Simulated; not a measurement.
# C₇H₁₄N₂: one molecule under many settings

Aim: run C₇H₁₄N₂ under a spread of inputs, and see what each costs and gives.

The runs use an electronic-structure code, Gaussian basis; the settings change from run to run.

## (1) The relaxed structure

The structure was relaxed beforehand with PBE0-D4 in a triple-zeta def2 set.

SMILES `CCC(/C=C/NC)=N/C`, 23 atoms, charge 0, spin multiplicity 1.

Atoms are counted from 1 here; the program's logs count them from 0.

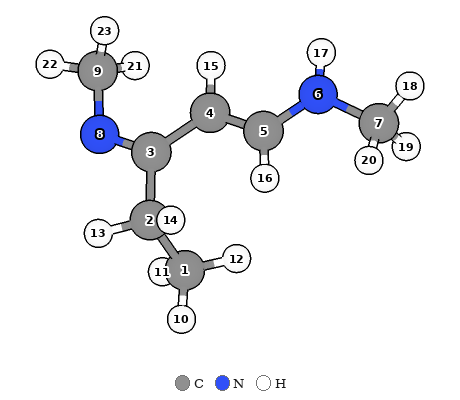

The structure; carbon grey, nitrogen blue, hydrogen white; atoms are numbered from 1 in the order of the file.

## (2) rPW86-PBE/aug-pcseg-2

Set apart from the defaults: D3(BJ) dispersion.

in.yaml

```yaml
crystal:
  periodic: [false, false, false]
  atoms:
    - {symbol: C, position_ang: [0.659338, -1.676011, 1.837849]}
    - {symbol: C, position_ang: [-0.299987, -0.493306, 1.918360]}
    - {symbol: C, position_ang: [-1.123419, -0.328927, 0.664557]}
    - {symbol: C, position_ang: [-0.528468, 0.301622, -0.499447]}
    - {symbol: C, position_ang: [0.705695, 0.844863, -0.520535]}
    - {symbol: N, position_ang: [1.272782, 1.500501, -1.564184]}
    - {symbol: C, position_ang: [2.693506, 1.716470, -1.645088]}
    - {symbol: N, position_ang: [-2.310150, -0.806288, 0.709232]}
    - {symbol: C, position_ang: [-3.149475, -0.729752, -0.459755]}
    - {symbol: H, position_ang: [1.216237, -1.792627, 2.770707]}
    - {symbol: H, position_ang: [0.103121, -2.598590, 1.658597]}
    - {symbol: H, position_ang: [1.381606, -1.562667, 1.025972]}
    - {symbol: H, position_ang: [-1.007054, -0.652475, 2.733461]}
    - {symbol: H, position_ang: [0.250894, 0.425652, 2.144097]}
    - {symbol: H, position_ang: [-1.120603, 0.341910, -1.408285]}
    - {symbol: H, position_ang: [1.335428, 0.814076, 0.363794]}
    - {symbol: H, position_ang: [0.774131, 1.464287, -2.438471]}
    - {symbol: H, position_ang: [2.905367, 2.548238, -2.318709]}
    - {symbol: H, position_ang: [3.246458, 0.835458, -1.996241]}
    - {symbol: H, position_ang: [3.074850, 1.984803, -0.658017]}
    - {symbol: H, position_ang: [-2.728985, -1.274388, -1.316383]}
    - {symbol: H, position_ang: [-4.119598, -1.174470, -0.232336]}
    - {symbol: H, position_ang: [-3.326674, 0.304822, -0.783475]}
basis:
  gaussian: {orbitals: aug-pcseg-2}
hamiltonian: {xc: {name: rPW86-PBE}, dispersion: d3bj}
output: {forces: true}
```

Run with:

```sh
$ dft run in.yaml --threads 4 --pin off --events-out ev --progress --plain --max-ram 46080MiB --backend cuda --devices 0, --max-vram 37GiB
```

Standard output (excerpt; [...] marks lines left out):

```text
Functional definition: rPW86-PBE
  name "rPW86-PBE"
  cite "Murray, Lee & Langreth, J. Chem. Theory Comput. 5, 2754 (2009) doi:10.1021/ct900365q"
  cite "Perdew, Burke & Ernzerhof, Phys. Rev. Lett. 77, 3865 (1996) doi:10.1103/PhysRevLett.77.3865"
  parent pbe
[...]
2646 factors; their error is unknown
[...]
mean field -10494.53530060 eV, -385.6670588455 hartree, gradient 6.5e-5 eV, S^2 0.000000; 0 other end points of the search recorded, 3 dependent functions left out
[...]
reference -10494.53552784 eV, -385.6670671963 hartree; 35, 35 occupied and 698, 698 virtual orbitals, 2646 factors
Total energy: -10495.09980861 eV, -385.6878041323 hartree
Atom 0 at     0.659338    -1.676011     1.837849 Å, force     0.176014    -0.201100     0.029702 eV/Å
Atom 1 at    -0.299987    -0.493306     1.918360 Å, force    -0.017031     0.164750     0.216738 eV/Å
Atom 2 at    -1.123419    -0.328927     0.664557 Å, force     0.568762     0.309898    -0.099611 eV/Å
Atom 3 at    -0.528468     0.301622    -0.499447 Å, force    -0.360235    -0.152078    -0.014142 eV/Å
Atom 4 at     0.705695     0.844863    -0.520535 Å, force     0.225043    -0.015862     0.322331 eV/Å
Atom 5 at     1.272782     1.500501    -1.564184 Å, force    -0.099422     0.170641    -0.192622 eV/Å
Atom 6 at     2.693506     1.716470    -1.645088 Å, force     0.426681     0.137254    -0.063308 eV/Å
Atom 7 at    -2.310150    -0.806288     0.709232 Å, force    -0.651624    -0.378162     0.350456 eV/Å
Atom 8 at    -3.149475    -0.729752    -0.459755 Å, force    -0.321679    -0.045100    -0.238634 eV/Å
Atom 9 at     1.216237    -1.792627     2.770707 Å, force     0.061773    -0.027921     0.076575 eV/Å
Atom 10 at     0.103121    -2.598590     1.658597 Å, force    -0.036801    -0.093751    -0.014510 eV/Å
Atom 11 at     1.381606    -1.562667     1.025972 Å, force     0.072316     0.002721    -0.068655 eV/Å
Atom 12 at    -1.007054    -0.652475     2.733461 Å, force    -0.045763    -0.005543     0.095613 eV/Å
Atom 13 at     0.250894     0.425652     2.144097 Å, force     0.058409     0.084159     0.043314 eV/Å
Atom 14 at    -1.120603     0.341910    -1.408285 Å, force    -0.050894     0.008524    -0.094932 eV/Å
Atom 15 at     1.335428     0.814076     0.363794 Å, force     0.063389     0.009176     0.062776 eV/Å
Atom 16 at     0.774131     1.464287    -2.438471 Å, force    -0.128353     0.015600    -0.231187 eV/Å
Atom 17 at     2.905367     2.548238    -2.318709 Å, force     0.042660     0.064519    -0.063175 eV/Å
Atom 18 at     3.246458     0.835458    -1.996241 Å, force     0.067385    -0.082427    -0.032628 eV/Å
Atom 19 at     3.074850     1.984803    -0.658017 Å, force     0.045813     0.016208     0.081254 eV/Å
Atom 20 at    -2.728985    -1.274388    -1.316383 Å, force     0.032437    -0.053673    -0.106804 eV/Å
Atom 21 at    -4.119598    -1.174470    -0.232336 Å, force    -0.100096    -0.035492    -0.007165 eV/Å
Atom 22 at    -3.326674     0.304822    -0.783475 Å, force    -0.028784     0.107659    -0.051386 eV/Å
Dipole moment:     0.769847     0.421843    -0.595463 e Å
```

Run time: 13 s. Hardware: 1 × H100 (card shared with other runs) with 4 threads of AMD EPYC 7R13, shared host; peak host memory 2 GiB.

Largest force 0.831 eV/Å, dipole 5.10 D.

## (3) SVWN5/aug-pcseg-2

Changes to in.yaml since step 2:

```diff
@@ -28,3 +28,2 @@
   gaussian: {orbitals: aug-pcseg-2}
-hamiltonian: {xc: {name: rPW86-PBE}, dispersion: d3bj}
-output: {forces: true}
+hamiltonian: {xc: {name: SVWN5}}
```

Same command.

Standard output:

```text
Functional definition: SVWN5
  name "SVWN5"
  cite "Dirac, Proc. Camb. Phil. Soc. 26, 376 (1930) doi:10.1017/S0305004100016108"
  cite "Slater, Phys. Rev. 81, 385 (1951) doi:10.1103/PhysRev.81.385"
  cite "Vosko, Wilk & Nusair, Can. J. Phys. 58, 1200 (1980) doi:10.1139/p80-159"
  exchange = slater_x
  correlation = vwn5_c
2646 factors; their error is unknown
mean field evaluation 1: about -10342.5384 eV, gradient 1.2e2 eV
mean field evaluation 2: about -10148.1968 eV, gradient 2.5e2 eV
mean field evaluation 4: about -10374.7992 eV, gradient 2.9e1 eV
mean field evaluation 8: about -10376.7112 eV, gradient 9.9e-1 eV
mean field evaluation 16: about -10376.5774 eV, gradient 3.4e-2 eV
mean field -10376.57741973 eV, -381.3321866784 hartree, gradient 4.1e-5 eV, S^2 0.000000; 0 other end points of the search recorded, 3 dependent functions left out
reference -10376.57751312 eV, -381.3321901102 hartree; 35, 35 occupied and 698, 698 virtual orbitals, 2646 factors
Total energy: -10376.57751312 eV, -381.3321901102 hartree
```

Run time: 4.7 s. Hardware: 1 × H100 (card shared with other runs) with 4 threads of AMD EPYC 7R13, shared host; peak host memory 1.3 GiB.

## (4) SPW92/cc-pVTZ-DK

Set apart from the defaults: unrestricted orbitals, atoms shaken by 0.15 Å, relativity set to scalar, high accuracy.

in.yaml

```yaml
crystal:
  periodic: [false, false, false]
  atoms:
    - {symbol: C, position_ang: [0.598723, -1.908980, 1.819107]}
    - {symbol: C, position_ang: [-0.254435, -0.377714, 1.897179]}
    - {symbol: C, position_ang: [-1.104674, -0.436936, 0.871523]}
    - {symbol: C, position_ang: [-0.660377, 0.225283, -0.673530]}
    - {symbol: C, position_ang: [0.959326, 0.980426, -0.468410]}
    - {symbol: N, position_ang: [1.306875, 1.518567, -1.610014]}
    - {symbol: C, position_ang: [2.493708, 1.493292, -1.537453]}
    - {symbol: N, position_ang: [-2.303488, -0.961875, 0.619904]}
    - {symbol: C, position_ang: [-3.183703, -0.831462, -0.375677]}
    - {symbol: H, position_ang: [1.467795, -1.812889, 2.734208]}
    - {symbol: H, position_ang: [0.257273, -2.417465, 1.679620]}
    - {symbol: H, position_ang: [1.474710, -1.659322, 0.875771]}
    - {symbol: H, position_ang: [-0.945204, -0.695373, 2.656816]}
    - {symbol: H, position_ang: [0.445264, 0.446272, 2.239795]}
    - {symbol: H, position_ang: [-0.904907, 0.197640, -1.531166]}
    - {symbol: H, position_ang: [1.363839, 0.814464, 0.327050]}
    - {symbol: H, position_ang: [1.042309, 1.768749, -2.292825]}
    - {symbol: H, position_ang: [2.865837, 2.541047, -2.390499]}
    - {symbol: H, position_ang: [3.203731, 0.750525, -1.908422]}
    - {symbol: H, position_ang: [3.037910, 1.979147, -0.633464]}
    - {symbol: H, position_ang: [-2.794770, -1.512281, -1.438660]}
    - {symbol: H, position_ang: [-4.249724, -1.312457, -0.241437]}
    - {symbol: H, position_ang: [-3.254081, 0.295160, -0.642066]}
basis:
  gaussian: {orbitals: cc-pVTZ-DK}
magnetization: {spin_polarized: true, initial_magnetization: 0}
hamiltonian: {xc: {name: SPW92}, pseudopotentials: {relativity: scalar}}
accuracy: high
```

Launched as before.

Standard output:

```text
Functional definition: SPW92
  name "SPW92"
  cite "Dirac, Proc. Camb. Phil. Soc. 26, 376 (1930) doi:10.1017/S0305004100016108"
  cite "Slater, Phys. Rev. 81, 385 (1951) doi:10.1103/PhysRev.81.385"
  cite "Perdew & Wang, Phys. Rev. B 45, 13244 (1992) doi:10.1103/PhysRevB.45.13244"
  exchange = slater_x
  correlation = pw_c
8630 factors; integrals over basis functions are off by at most 7.2e-8 eV
mean field evaluation 1: about -10317.2605 eV, gradient 9.2e1 eV
mean field evaluation 2: about -10194.0960 eV, gradient 1.6e2 eV
mean field evaluation 4: about -10351.0021 eV, gradient 2.6e1 eV
mean field evaluation 8: about -10354.2319 eV, gradient 2.8e0 eV
mean field evaluation 16: about -10354.2584 eV, gradient 3.3e-3 eV
mean field evaluation 32: about -10352.2370 eV, gradient 7.3e0 eV
mean field -10354.25835820 eV, -380.5119762956 hartree, gradient 1.6e-8 eV, S^2 0.000000; 3 other end points of the search recorded, 0 dependent functions left out
reference -10354.25836391 eV, -380.5119765054 hartree; 35, 35 occupied and 431, 431 virtual orbitals, 8630 factors
Total energy: -10354.25836391 eV, -380.5119765054 hartree
Relativity: scalar
```

It took 21 s on 1 × H100 (card shared with other runs) with 4 threads of AMD EPYC 7R13, shared host; peak host memory 2.1 GiB.

⟨S²⟩ 0.000.

## (5) PBE0/cc-pVDZ

Set apart from the defaults: charge +1, multiplicity 2, coordinates scaled by 0.96, finite nuclei, D4 dispersion, high accuracy.

in.yaml

```yaml
crystal:
  periodic: [false, false, false]
  atoms:
    - {symbol: C, position_ang: [0.632964, -1.608970, 1.764335]}
    - {symbol: C, position_ang: [-0.287987, -0.473573, 1.841625]}
    - {symbol: C, position_ang: [-1.078482, -0.315770, 0.637975]}
    - {symbol: C, position_ang: [-0.507329, 0.289557, -0.479469]}
    - {symbol: C, position_ang: [0.677467, 0.811068, -0.499714]}
    - {symbol: N, position_ang: [1.221871, 1.440481, -1.501617]}
    - {symbol: C, position_ang: [2.585766, 1.647811, -1.579284]}
    - {symbol: N, position_ang: [-2.217744, -0.774036, 0.680863]}
    - {symbol: C, position_ang: [-3.023496, -0.700562, -0.441365]}
    - {symbol: H, position_ang: [1.167587, -1.720922, 2.659879]}
    - {symbol: H, position_ang: [0.098996, -2.494647, 1.592253]}
    - {symbol: H, position_ang: [1.326342, -1.500160, 0.984933]}
    - {symbol: H, position_ang: [-0.966772, -0.626376, 2.624123]}
    - {symbol: H, position_ang: [0.240858, 0.408626, 2.058333]}
    - {symbol: H, position_ang: [-1.075779, 0.328234, -1.351954]}
    - {symbol: H, position_ang: [1.282011, 0.781513, 0.349242]}
    - {symbol: H, position_ang: [0.743166, 1.405716, -2.340933]}
    - {symbol: H, position_ang: [2.789152, 2.446308, -2.225960]}
    - {symbol: H, position_ang: [3.116600, 0.802039, -1.916391]}
    - {symbol: H, position_ang: [2.951856, 1.905411, -0.631697]}
    - {symbol: H, position_ang: [-2.619825, -1.223412, -1.263728]}
    - {symbol: H, position_ang: [-3.954814, -1.127491, -0.223042]}
    - {symbol: H, position_ang: [-3.193607, 0.292630, -0.752136]}
basis:
  gaussian: {orbitals: cc-pVDZ, nuclear_model: gaussian}
total_charge: 1
magnetization: {spin_polarized: true, initial_magnetization: 1}
hamiltonian: {xc: {name: PBE0}, dispersion: d4}
accuracy: high
output: {forces: true}
```

Run with:

```sh
$ dft run in.yaml --threads 4 --pin off --events-out ev --progress --plain --max-ram 46080MiB --backend cpu
```

Standard output (excerpt; [...] marks lines left out):

```text
Functional definition: PBE0
  name "PBE0"
  cite "Adamo & Barone, J. Chem. Phys. 110, 6158 (1999) doi:10.1063/1.478522"
  cite "Perdew, Burke & Ernzerhof, Phys. Rev. Lett. 77, 3865 (1996) doi:10.1103/PhysRevLett.77.3865"
  parent pbe
[...]
4928 factors; integrals over basis functions are off by at most 2.4e-8 eV
[...]
mean field -10445.72916490 eV, -383.8734664407 hartree, gradient 9.9e-8 eV, S^2 0.778830; 2 other end points of the search recorded, 0 dependent functions left out
[...]
reference -10445.72916835 eV, -383.8734665674 hartree; 35, 34 occupied and 161, 162 virtual orbitals, 4928 factors
Total energy: -10446.16276188 eV, -383.8894008355 hartree
Atom 0 at     0.632964    -1.608970     1.764335 Å, force    -0.068525     0.017450     0.077639 eV/Å
Atom 1 at    -0.287987    -0.473573     1.841625 Å, force     0.384750     0.175510     0.148645 eV/Å
[...]
Atom 13 at     0.240858     0.408626     2.058333 Å, force     0.943078     1.697853     0.531049 eV/Å
Atom 14 at    -1.075779     0.328234    -1.351954 Å, force    -1.197305     0.152184    -1.780119 eV/Å
Atom 15 at     1.282011     0.781513     0.349242 Å, force     1.242878    -0.090711     1.720877 eV/Å
Atom 16 at     0.743166     1.405716    -2.340933 Å, force    -1.517139     0.220411    -2.445399 eV/Å
Atom 17 at     2.789152     2.446308    -2.225960 Å, force     0.459788     1.499988    -1.286015 eV/Å
Atom 18 at     3.116600     0.802039    -1.916391 Å, force     0.783087    -1.610366    -0.691642 eV/Å
Atom 19 at     2.951856     1.905411    -0.631697 Å, force     0.802530     0.453766     1.806463 eV/Å
Atom 20 at    -2.619825    -1.223412    -1.263728 Å, force     0.718267    -0.945387    -1.521452 eV/Å
Atom 21 at    -3.954814    -1.127491    -0.223042 Å, force    -1.830523    -0.762040     0.283735 eV/Å
Atom 22 at    -3.193607     0.292630    -0.752136 Å, force    -0.326710     1.817481    -0.516090 eV/Å
Dipole moment:     0.714505     0.666726    -0.995069 e Å
```

Wall time 68 s (4 threads of AMD EPYC 7R13, shared host); peak memory 1.9 GiB.

Largest force 5.011 eV/Å, ⟨S²⟩ 0.779.

## (6) BHLYP/def2-TZVP

Set apart from the defaults: atoms shaken by 0.03 Å, relativity set to none, the search for lower states set to light.

in.yaml

```yaml
crystal:
  periodic: [false, false, false]
  atoms:
    - {symbol: C, position_ang: [0.650064, -1.654628, 1.855402]}
    - {symbol: C, position_ang: [-0.364323, -0.530403, 1.955912]}
    - {symbol: C, position_ang: [-1.110163, -0.342002, 0.652120]}
    - {symbol: C, position_ang: [-0.476008, 0.333148, -0.453362]}
    - {symbol: C, position_ang: [0.734285, 0.815984, -0.523292]}
    - {symbol: N, position_ang: [1.303391, 1.457606, -1.567283]}
    - {symbol: C, position_ang: [2.725804, 1.656112, -1.682310]}
    - {symbol: N, position_ang: [-2.305662, -0.809067, 0.704015]}
    - {symbol: C, position_ang: [-3.162402, -0.778512, -0.447098]}
    - {symbol: H, position_ang: [1.251838, -1.812862, 2.763398]}
    - {symbol: H, position_ang: [0.072528, -2.622087, 1.647330]}
    - {symbol: H, position_ang: [1.383531, -1.576304, 1.046548]}
    - {symbol: H, position_ang: [-0.997802, -0.651856, 2.755703]}
    - {symbol: H, position_ang: [0.182193, 0.402883, 2.159183]}
    - {symbol: H, position_ang: [-1.138300, 0.314052, -1.459747]}
    - {symbol: H, position_ang: [1.298869, 0.808494, 0.375991]}
    - {symbol: H, position_ang: [0.759918, 1.471878, -2.484336]}
    - {symbol: H, position_ang: [2.891618, 2.525740, -2.301429]}
    - {symbol: H, position_ang: [3.251138, 0.833156, -1.969965]}
    - {symbol: H, position_ang: [3.090598, 1.967192, -0.609354]}
    - {symbol: H, position_ang: [-2.707214, -1.319485, -1.337092]}
    - {symbol: H, position_ang: [-4.129075, -1.172190, -0.254581]}
    - {symbol: H, position_ang: [-3.304874, 0.335726, -0.806310]}
basis:
  gaussian: {orbitals: def2-TZVP}
hamiltonian: {xc: {name: BHLYP}, pseudopotentials: {relativity: none}}
scf: {lower_state_search: light}
output: {forces: true}
```

Run with:

```sh
$ dft run in.yaml --threads 4 --pin off --events-out ev --progress --plain --max-ram 46080MiB --backend cuda --devices 0, --max-vram 37GiB
```

Standard output (excerpt; [...] marks lines left out):

```text
Functional definition: BHLYP
  name "BHLYP"
  cite "Becke, J. Chem. Phys. 98, 1372 (1993) doi:10.1063/1.464304"
  cite "Becke, Phys. Rev. A 38, 3098 (1988) doi:10.1103/PhysRevA.38.3098"
  cite "Lee, Yang & Parr, Phys. Rev. B 37, 785 (1988) doi:10.1103/PhysRevB.37.785"
[...]
2501 factors; their error is unknown
[...]
mean field -10462.70751010 eV, -384.4974091183 hartree, gradient 2.3e-5 eV, S^2 0.000000; 0 other end points of the search recorded, 0 dependent functions left out
[...]
reference -10462.70776897 eV, -384.4974186314 hartree; 35, 35 occupied and 328, 328 virtual orbitals, 2501 factors
Total energy: -10462.70776897 eV, -384.4974186314 hartree
Atom 0 at     0.650064    -1.654628     1.855402 Å, force    -0.350832    -2.259144    -0.091173 eV/Å
Atom 1 at    -0.364323    -0.530403     1.955912 Å, force     2.771776     1.495716    -2.020011 eV/Å
[...]
Atom 13 at     0.182193     0.402883     2.159183 Å, force    -0.125896    -0.234437     0.055000 eV/Å
Atom 14 at    -1.138300     0.314052    -1.459747 Å, force     1.843910     0.231959     2.568046 eV/Å
Atom 15 at     1.298869     0.808494     0.375991 Å, force     0.740901     0.010479     0.289409 eV/Å
Atom 16 at     0.759918     1.471878    -2.484336 Å, force     1.225305    -0.178535     2.302791 eV/Å
Atom 17 at     2.891618     2.525740    -2.301429 Å, force     0.269705    -0.186874    -0.227135 eV/Å
Atom 18 at     3.251138     0.833156    -1.969965 Å, force     1.421166    -2.153340    -1.003408 eV/Å
Atom 19 at     3.090598     1.967192    -0.609354 Å, force    -0.481938    -0.671240    -2.185138 eV/Å
Atom 20 at    -2.707214    -1.319485    -1.337092 Å, force    -0.670606     0.541014     1.098193 eV/Å
Atom 21 at    -4.129075    -1.172190    -0.254581 Å, force    -0.508830    -0.373226     0.336844 eV/Å
Atom 22 at    -3.304874     0.335726    -0.806310 Å, force     0.063343    -2.148957     0.569743 eV/Å
Dipole moment:     0.756961     0.376336    -0.568350 e Å
```

Wall time 3.5 s (1 × H100 (card shared with other runs) with 4 threads of AMD EPYC 7R13, shared host); peak host memory 0.98 GiB.

Largest force 5.398 eV/Å, dipole 4.89 D.

## (7) PBE-QIDH/def2-TZVP

Options: the search for lower states set to off.

in.yaml

```yaml
crystal:
  periodic: [false, false, false]
  atoms:
    - {symbol: C, position_ang: [0.659338, -1.676011, 1.837849]}
    - {symbol: C, position_ang: [-0.299987, -0.493306, 1.918360]}
    - {symbol: C, position_ang: [-1.123419, -0.328927, 0.664557]}
    - {symbol: C, position_ang: [-0.528468, 0.301622, -0.499447]}
    - {symbol: C, position_ang: [0.705695, 0.844863, -0.520535]}
    - {symbol: N, position_ang: [1.272782, 1.500501, -1.564184]}
    - {symbol: C, position_ang: [2.693506, 1.716470, -1.645088]}
    - {symbol: N, position_ang: [-2.310150, -0.806288, 0.709232]}
    - {symbol: C, position_ang: [-3.149475, -0.729752, -0.459755]}
    - {symbol: H, position_ang: [1.216237, -1.792627, 2.770707]}
    - {symbol: H, position_ang: [0.103121, -2.598590, 1.658597]}
    - {symbol: H, position_ang: [1.381606, -1.562667, 1.025972]}
    - {symbol: H, position_ang: [-1.007054, -0.652475, 2.733461]}
    - {symbol: H, position_ang: [0.250894, 0.425652, 2.144097]}
    - {symbol: H, position_ang: [-1.120603, 0.341910, -1.408285]}
    - {symbol: H, position_ang: [1.335428, 0.814076, 0.363794]}
    - {symbol: H, position_ang: [0.774131, 1.464287, -2.438471]}
    - {symbol: H, position_ang: [2.905367, 2.548238, -2.318709]}
    - {symbol: H, position_ang: [3.246458, 0.835458, -1.996241]}
    - {symbol: H, position_ang: [3.074850, 1.984803, -0.658017]}
    - {symbol: H, position_ang: [-2.728985, -1.274388, -1.316383]}
    - {symbol: H, position_ang: [-4.119598, -1.174470, -0.232336]}
    - {symbol: H, position_ang: [-3.326674, 0.304822, -0.783475]}
basis:
  gaussian: {orbitals: def2-TZVP}
hamiltonian: {xc: {name: PBE-QIDH}}
scf: {lower_state_search: off}
output: {forces: true}
```

The command is unchanged.

Standard output (excerpt; [...] marks lines left out):

```text
Functional definition: PBE-QIDH
  name "PBE-QIDH"
  cite "Brémond, Sancho-García, Pérez-Jiménez & Adamo, J. Chem. Phys. 141, 031101 (2014) doi:10.1063/1.4890314"
  cite "Perdew, Burke & Ernzerhof, Phys. Rev. Lett. 77, 3865 (1996) doi:10.1103/PhysRevLett.77.3865"
[...]
2488 factors; integrals over basis functions are off by at most 1.1e-3 eV
[...]
mean field -10439.87904796 eV, -383.6584786082 hartree, gradient 3.9e-6 eV, S^2 0.000000; 0 other end points of the search recorded, 0 dependent functions left out
9 core orbitals not correlated: weight in the atoms' cores, before any rotation towards them, 1.000 or more for the frozen orbitals, at most 0.000 for the correlated occupied ones
reference -10439.87906552 eV, -383.6584792535 hartree; 26, 26 occupied and 328, 328 virtual orbitals, 2488 factors
second order -47.83084048 eV of doubles, -0.00000000 eV of singles
[...]
Atom 14 at    -1.120603     0.341910    -1.408285 Å, force     0.077871     0.000958     0.102721 eV/Å
Atom 15 at     1.335428     0.814076     0.363794 Å, force    -0.081598     0.001184    -0.105524 eV/Å
Atom 16 at     0.774131     1.464287    -2.438471 Å, force     0.082360    -0.012838     0.150606 eV/Å
Atom 17 at     2.905367     2.548238    -2.318709 Å, force    -0.047597    -0.118212     0.094397 eV/Å
Atom 18 at     3.246458     0.835458    -1.996241 Å, force    -0.095333     0.131809     0.052906 eV/Å
Atom 19 at     3.074850     1.984803    -0.658017 Å, force    -0.067320    -0.036789    -0.131298 eV/Å
Atom 20 at    -2.728985    -1.274388    -1.316383 Å, force    -0.043601     0.073448     0.139988 eV/Å
Atom 21 at    -4.119598    -1.174470    -0.232336 Å, force     0.149208     0.062390    -0.014651 eV/Å
Atom 22 at    -3.326674     0.304822    -0.783475 Å, force     0.038323    -0.143646     0.066406 eV/Å
Dipole moment:     0.749286     0.395264    -0.583763 e Å
Checks for a lower state left out: starts, cluster_reference, orbital_swaps, neighbouring_geometries, increment
```

It took 7.5 s on 1 × H100 (card shared with other runs) with 4 threads of AMD EPYC 7R13, shared host; peak host memory 2.2 GiB.

Largest force 0.172 eV/Å, dipole 4.94 D.

(Continued in part 2 of 2.)
